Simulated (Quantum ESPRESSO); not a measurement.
## CaC2 (R-3m): third-order response

Which lines does CaC2 (R-3m) show in Raman and infrared spectra?

Method: DFT LDA, scalar-relativistic, plane waves, PseudoDojo norm-conserving pseudopotentials, in Quantum ESPRESSO 8.0 development, patched.

## 1. Starting point

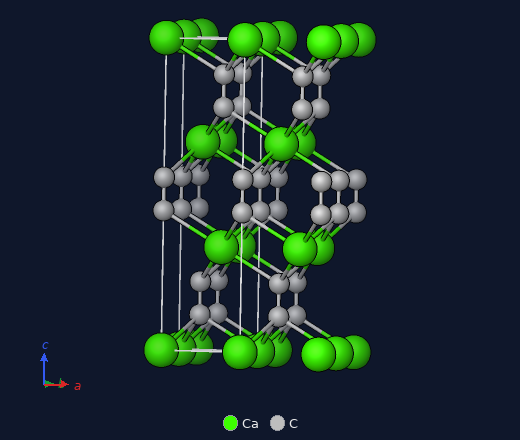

The starting structure, seen slightly off an axis (calcium green, carbon light grey). 2×2×1 cells are drawn. This picture shows the conventional cell, with its axes. Bonds to atoms that aren't drawn are left out. Some periodic images of atoms are drawn too.

## 2. A probe with smearing

A cheap run with smearing and empty bands tells whether the crystal has a gap, which decides between fixed occupations and smearing later on.

File probe.in:

```
&control
   calculation = 'scf'
   prefix = 'x'
   outdir = './tmp'
   pseudo_dir = './pseudo'
   tprnfor = .true.
   tstress = .true.
   verbosity = 'high'
/
&system
   ibrav = 0
   nat = 3
   ntyp = 2
   ecutwfc = 82.0
   occupations = 'smearing'
   smearing = 'gaussian'
   degauss = 0.01
/
&electrons
   conv_thr = 1.0d-07
   mixing_beta = 0.7
   electron_maxstep = 100
/
ATOMIC_SPECIES
 Ca     40.0780  Ca.upf
 C      12.0110  C.upf
CELL_PARAMETERS angstrom
     1.944397980    1.122598700    3.953874780
    -1.944397980    1.122598700    3.953874780
     0.000000000   -2.245197400    3.953874780
ATOMIC_POSITIONS crystal
 Ca     0.000000000   0.000000000   0.000000000
 C      0.552915000   0.552915000   0.552915000
 C      0.447085000   0.447085000   0.447085000
K_POINTS automatic
 6 6 6 0 0 0
```

On the command line:

```sh
$ OMP_NUM_THREADS=1 mpirun -n 4 pw.x -nk 4 -in probe.in > probe.out
```

The log of the run:

```text
[banners, grids, parts of the stress and lines that vanish by symmetry left out]
Program PWSCF v.8.0dev
     Message from routine setup:
     using ibrav=0 with symmetry is DISCOURAGED, use correct ibrav instead
[...]
kinetic-energy cutoff     =      82.0000  Ry
     charge density cutoff     =     328.0000  Ry
     scf convergence threshold =      1.0E-07
[...]
Exchange-correlation= SLA-PW-NOGX-NOGC
                           (   1   4   0   0   0   0   0)
[...]
12 Sym. Ops., with inversion, found
[...]
(     0          1          0      )
                  (     0          0          1      )
[...]
(  0.0000000  1.0000000  0.0000000 )
                  (  0.0000000  0.0000000  1.0000000 )
[...]
(    -1          0          0      )
                  (     0          0         -1      )
[...]
c_bands:  1 eigenvalues not converged
     c_bands: 1 eigenvalues not converged on the other pools
[...]
c_bands: 1 eigenvalues not converged on the other pools
[...]
c_bands: 2 eigenvalues not converged on the other pools
[...]
c_bands: 2 eigenvalues not converged on the other pools
[...]
End of self-consistent calculation
[...]
the Fermi energy is     4.6207 ev
!    total energy              =    -101.44317408 Ry
[...]
convergence has been achieved in   7 iterations
[...]
atom    1 type  1   force =     0.00000000   -0.00000000    0.00000000
     atom    2 type  2   force =     0.00000000   -0.00000000   -0.00771441
     atom    3 type  2   force =     0.00000000   -0.00000000    0.00771441
[...]
Total force =     0.010910     Total SCF correction =     0.000038
[...]
total   stress  (Ry/bohr**3)                   (kbar)     P=      -51.65
[...]
XML data file, charge density, pseudopotentials, collected wavefunctions

   JOB DONE.
```

Wall time 7.2 s (4 MPI ranks of Intel Xeon Platinum 8488C (Sapphire Rapids), shared host).

This step gave:

* volume per atom: 17.26 Å³
* pressure: -5.164 GPa
* gap on the k-mesh: 2.538 eV

A gap of 2.5 eV opens on this mesh, so the crystal is taken as an insulator; the start stands at -5.2 GPa.

## 3. Relaxing the cell and atoms

The relaxation runs at a cutoff a fifth above that of the response, since stress converges more slowly with the basis than frequencies do. Forces and stress are brought to rest with tight thresholds.

File relax.in:

```
&control
   calculation = 'vc-relax'
   prefix = 'x'
   outdir = './tmp'
   pseudo_dir = './pseudo'
   tprnfor = .true.
   tstress = .true.
   forc_conv_thr = 2.0d-05
   etot_conv_thr = 1.0d-07
   nstep = 40
/
&system
   ibrav = 0
   nat = 3
   ntyp = 2
   ecutwfc = 98
   occupations = 'fixed'
   nbnd = 11
/
&electrons
   conv_thr = 1.0d-11
   mixing_beta = 0.7
   electron_maxstep = 100
/
&ions
/
&cell
   press_conv_thr = 0.2
/
ATOMIC_SPECIES
 Ca     40.0780  Ca.upf
 C      12.0110  C.upf
CELL_PARAMETERS angstrom
     1.944397980    1.122598700    3.953874780
    -1.944397980    1.122598700    3.953874780
     0.000000000   -2.245197400    3.953874780
ATOMIC_POSITIONS crystal
 Ca     0.000000000   0.000000000   0.000000000
 C      0.552915000   0.552915000   0.552915000
 C      0.447085000   0.447085000   0.447085000
K_POINTS automatic
 6 6 6 0 0 0
```

On the command line:

```sh
$ OMP_NUM_THREADS=1 mpirun -n 4 pw.x -nk 4 -in relax.in > relax.out
```

The log of the run:

```text
[banners, grids, parts of the stress and lines that vanish by symmetry left out]
[banner, memory and clock lines left out]
Program PWSCF v.8.0dev

[...]
kinetic-energy cutoff     =      98.0000  Ry
     charge density cutoff     =     392.0000  Ry
     scf convergence threshold =      1.0E-11
[...]
energy convergence thresh.=      1.0E-07
     force convergence thresh. =      2.0E-05
     press convergence thresh. =      2.0E-01
     Exchange-correlation= SLA-PW-NOGX-NOGC
                           (   1   4   0   0   0   0   0)
[...]
12 Sym. Ops., with inversion, found
[...]
number of k points=    32
[...]
c_bands: 1 eigenvalues not converged on the other pools
[...]
c_bands: 1 eigenvalues not converged on the other pools
[...]
End of self-consistent calculation
[...]
highest occupied, lowest unoccupied level (ev):     3.9873    6.5238
!    total energy              =    -101.44326301 Ry
[...]
convergence has been achieved in  11 iterations
[...]
atom    1 type  1   force =     0.00000000   -0.00000000   -0.00000000
     atom    2 type  2   force =     0.00000000    0.00000000   -0.00809461
     atom    3 type  2   force =     0.00000000    0.00000000    0.00809461
     Total force =     0.011448     Total SCF correction =     0.000001
[...]
total   stress  (Ry/bohr**3)                   (kbar)     P=      -51.08
[...]
number of bfgs steps    =   0
[...]
CELL_PARAMETERS (angstrom)
[...]
ATOMIC_POSITIONS (crystal)
Ca              -0.0000000000       -0.0000000000        0.0000000000
C                0.5525538788        0.5525538788        0.5525538788
C                0.4474461212        0.4474461212        0.4474461212
[...]
New effective cutoffs (rho, wfc):  399.36   99.85
[...]
End of self-consistent calculation
[...]
highest occupied, lowest unoccupied level (ev):     4.2110    6.7703
!    total energy              =    -101.44508000 Ry
[...]
convergence has been achieved in   9 iterations
[...]
atom    1 type  1   force =     0.00000000   -0.00000000    0.00000000
     atom    2 type  2   force =    -0.00000000    0.00000000    0.05335447
     atom    3 type  2   force =     0.00000000    0.00000000   -0.05335447
     Total force =     0.075455     Total SCF correction =     0.000003
[...]
total   stress  (Ry/bohr**3)                   (kbar)     P=      -20.49
[...]
number of bfgs steps    =   1
[...]
CELL_PARAMETERS (angstrom)
[...]
ATOMIC_POSITIONS (crystal)
Ca              -0.0000000000       -0.0000000000        0.0000000000
[...]
New effective cutoffs (rho, wfc):  421.82  105.45
[...]
End of self-consistent calculation
[...]
highest occupied, lowest unoccupied level (ev):     5.0145    7.3690
!    total energy              =    -101.44832849 Ry
[...]
convergence has been achieved in  11 iterations
[...]
atom    1 type  1   force =    -0.00000000   -0.00000000   -0.00000000
     atom    2 type  2   force =     0.00000000   -0.00000000   -0.00521463
     atom    3 type  2   force =    -0.00000000   -0.00000000    0.00521463
     Total force =     0.007375     Total SCF correction =     0.000001
[...]
total   stress  (Ry/bohr**3)                   (kbar)     P=        9.57
[...]
number of bfgs steps    =   2
[...]
WARNING: bfgs curvature condition failed, Theta= 0.986
[...]
highest occupied, lowest unoccupied level (ev):     4.8429    7.2355
!    total energy              =    -101.44852896 Ry
[...]
convergence has been achieved in   6 iterations
[...]
Total force =     0.000080     Total SCF correction =     0.000000
[...]
total   stress  (Ry/bohr**3)                   (kbar)     P=        0.05
[...]
number of bfgs steps    =   6
[...]
highest occupied, lowest unoccupied level (ev):     4.8422    7.2349
!    total energy              =    -101.44852908 Ry
[...]
convergence has been achieved in   7 iterations
[...]
Total force =     0.000061     Total SCF correction =     0.000000
[...]
total   stress  (Ry/bohr**3)                   (kbar)     P=        0.05
[...]
number of bfgs steps    =   7
[...]
New effective cutoffs (rho, wfc):  417.17  104.29
[...]
highest occupied, lowest unoccupied level (ev):     4.8410    7.2339
!    total energy              =    -101.44852921 Ry
[...]
convergence has been achieved in   7 iterations
[...]
atom    2 type  2   force =     0.00000000    0.00000000   -0.00002465
     atom    3 type  2   force =     0.00000000    0.00000000    0.00002465
     Total force =     0.000035     Total SCF correction =     0.000000
[...]
total   stress  (Ry/bohr**3)                   (kbar)     P=        0.04
[...]
number of bfgs steps    =   8
[...]
CELL_PARAMETERS (angstrom)
[...]
ATOMIC_POSITIONS (crystal)
[...]
New effective cutoffs (rho, wfc):  417.25  104.31
[...]
End of self-consistent calculation
[...]
highest occupied, lowest unoccupied level (ev):     4.8390    7.2323
!    total energy              =    -101.44852931 Ry
[...]
convergence has been achieved in   7 iterations
[...]
atom    1 type  1   force =    -0.00000000    0.00000000   -0.00000000
     atom    2 type  2   force =     0.00000000    0.00000000   -0.00000343
     atom    3 type  2   force =     0.00000000    0.00000000    0.00000343
     Total force =     0.000005     Total SCF correction =     0.000000
[...]
total   stress  (Ry/bohr**3)                   (kbar)     P=        0.01
[...]
bfgs converged in  10 scf cycles and   9 bfgs steps
[...]
End of BFGS Geometry Optimization
     Final enthalpy           =    -101.4485293079 Ry
     File ./tmp/x.bfgs deleted, as requested
[...]
CELL_PARAMETERS (angstrom)
[...]
ATOMIC_POSITIONS (crystal)
[...]
C                0.5539196240        0.5539196240        0.5539196240
C                0.4460803760        0.4460803760        0.4460803760
[...]
Final scf calculation at the relaxed structure.
[...]
kinetic-energy cutoff     =      98.0000  Ry
     charge density cutoff     =     392.0000  Ry
     scf convergence threshold =      1.2E-13
[...]
press convergence thresh. =      2.0E-01
     Exchange-correlation= SLA-PW-NOGX-NOGC
                           (   1   4   0   0   0   0   0)
[...]
12 Sym. Ops., with inversion, found
[...]
number of k points=    32
[...]
c_bands: 1 eigenvalues not converged on the other pools
[...]
c_bands: 1 eigenvalues not converged on the other pools
[...]
End of self-consistent calculation
[...]
highest occupied, lowest unoccupied level (ev):     4.8390    7.2323
!    total energy              =    -101.44852592 Ry
[...]
convergence has been achieved in  13 iterations
[...]
atom    1 type  1   force =     0.00000000    0.00000000    0.00000000
     atom    2 type  2   force =     0.00000000    0.00000000   -0.00000234
     atom    3 type  2   force =     0.00000000   -0.00000000    0.00000234
     Total force =     0.000003     Total SCF correction =     0.000000
[...]
total   stress  (Ry/bohr**3)                   (kbar)     P=        0.03
[...]
XML data file, charge density, pseudopotentials, collected wavefunctions
```

It took 91 s on 4 MPI ranks; 6 min of CPU time.

Step by step:

```
step  energy less that of the first step (eV)  largest force (eV/Å)  pressure (GPa)  volume (Å³)
   1                                   0.0000                0.2081           -5.11        51.78
   2                                  -0.0247                1.3718           -2.05        50.45
   3                                  -0.0689                0.1341            0.96        46.67
   4                                  -0.0716                0.0172           -0.13        47.51
   5                                  -0.0716                0.0026            0.00        47.44
   6                                  -0.0716                0.0019            0.00        47.43
   7                                  -0.0716                0.0015            0.01        47.43
   8                                  -0.0716                0.0011            0.01        47.43
   9                                  -0.0717                0.0006            0.00        47.43
  10                                  -0.0717                0.0001            0.00        47.43
  11                                  -0.0716                0.0001            0.00        47.43
```

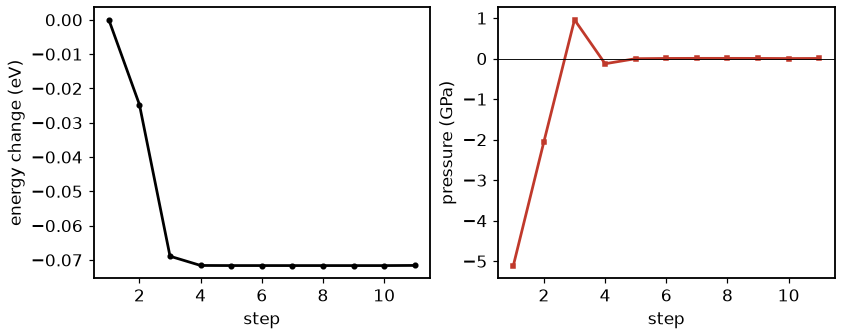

Energy and pressure along the relaxation.

```
conventional cell, symmetrised  before   after  change
                         a (Å)   3.889   3.769  -3.1 %
                         b (Å)   3.889   3.769  -3.1 %
                         c (Å)  11.862  11.567  -2.5 %
              volume (Å³/atom)   17.26   15.81  -8.4 %
```

The atoms that moved most (Å, as changes of fractional coordinates times the final cell):

```
atom     dx     dy      dz  length
  C3  0.000  0.000  -0.012   0.012
  C2  0.000  0.000   0.012   0.012
```

The relaxed structure:

```xyz
3
Lattice="1.8844 1.0880 3.8558 -1.8844 1.0880 3.8558 0.0000 -2.1760 3.8558" Properties=species:S:1:pos:R:3 pbc="T T T"
Ca    0.0000    0.0000    0.0000
C     0.0000    0.0000    6.4075
C     0.0000    0.0000    5.1600
```

The last row of the table of steps is pw.x's closing run on a basis chosen anew for the final cell, so its energy can jump.

Numbers from this step:

```yaml
volume_per_atom: 15.81 Å³
pressure: 0.003000 GPa
gap_on_the_k_mesh: 2.393 eV
```

The volume changes by -8.4 % from the cell with which this run began.

## 4. Ground state

Perturbation theory inherits every error of the wavefunctions, so the threshold is set near the limit of the arithmetic. With a gap, occupations are fixed, which also allows the response to an electric field.

File scf.in:

```
&control
   calculation = 'scf'
   prefix = 'x'
   outdir = './tmp'
   pseudo_dir = './pseudo'
   tprnfor = .true.
   tstress = .true.
/
&system
   ibrav = 0
   nat = 3
   ntyp = 2
   ecutwfc = 82.0
   occupations = 'fixed'
   nbnd = 11
/
&electrons
   conv_thr = 1.0d-12
   mixing_beta = 0.7
   electron_maxstep = 100
/
ATOMIC_SPECIES
 Ca     40.0780  Ca.upf
 C      12.0110  C.upf
CELL_PARAMETERS angstrom
     1.884449778    1.087987586    3.855832569
    -1.884449778    1.087987586    3.855832569
     0.000000000   -2.175975173    3.855832569
ATOMIC_POSITIONS crystal
 Ca     0.000000000   0.000000000   0.000000000
 C      0.553919624   0.553919624   0.553919624
 C      0.446080376   0.446080376   0.446080376
K_POINTS automatic
 6 6 6 0 0 0
```

On the command line:

```sh
$ OMP_NUM_THREADS=1 mpirun -n 4 pw.x -nk 4 -in scf.in > scf.out
```

The log of the run:

```text
[banners, grids, parts of the stress and lines that vanish by symmetry left out]
[banner, memory and clock lines left out]
Program PWSCF v.8.0dev

[...]
kinetic-energy cutoff     =      82.0000  Ry
     charge density cutoff     =     328.0000  Ry
     scf convergence threshold =      1.0E-12
[...]
Exchange-correlation= SLA-PW-NOGX-NOGC
                           (   1   4   0   0   0   0   0)
[...]
12 Sym. Ops., with inversion, found
[...]
number of k points=    32
[...]
c_bands: 1 eigenvalues not converged on the other pools
[...]
c_bands: 1 eigenvalues not converged on the other pools
[...]
End of self-consistent calculation
[...]
highest occupied, lowest unoccupied level (ev):     4.8390    7.2324
!    total energy              =    -101.44843634 Ry
[...]
convergence has been achieved in  14 iterations
[...]
atom    1 type  1   force =    -0.00000000   -0.00000000    0.00000000
     atom    2 type  2   force =     0.00000000    0.00000000   -0.00003143
     atom    3 type  2   force =     0.00000000    0.00000000    0.00003143
     Total force =     0.000044     Total SCF correction =     0.000000
[...]
total   stress  (Ry/bohr**3)                   (kbar)     P=       -0.57
[...]
XML data file, charge density, pseudopotentials, collected wavefunctions
```

Elapsed: 9.8 s, on 4 MPI ranks; 38 s of CPU time.

Numbers from this step:

```yaml
pressure: -0.05733 GPa
```

The cell stands at -0.057 GPa, close enough for phonons.

(Continued in part 2 of 3.)

[Host names and launcher messages were left out of these logs when they were recorded.]

[Logs are printed without paths, hosts, clocks, repeated set-up lines and the standing remarks that a program may print on its own settings, such as how far it seeks lower states.]

[Hosts, paths, dates, database ids (printed as entryN), source tags and the programs' standing remarks are cut or masked in the printed files.]
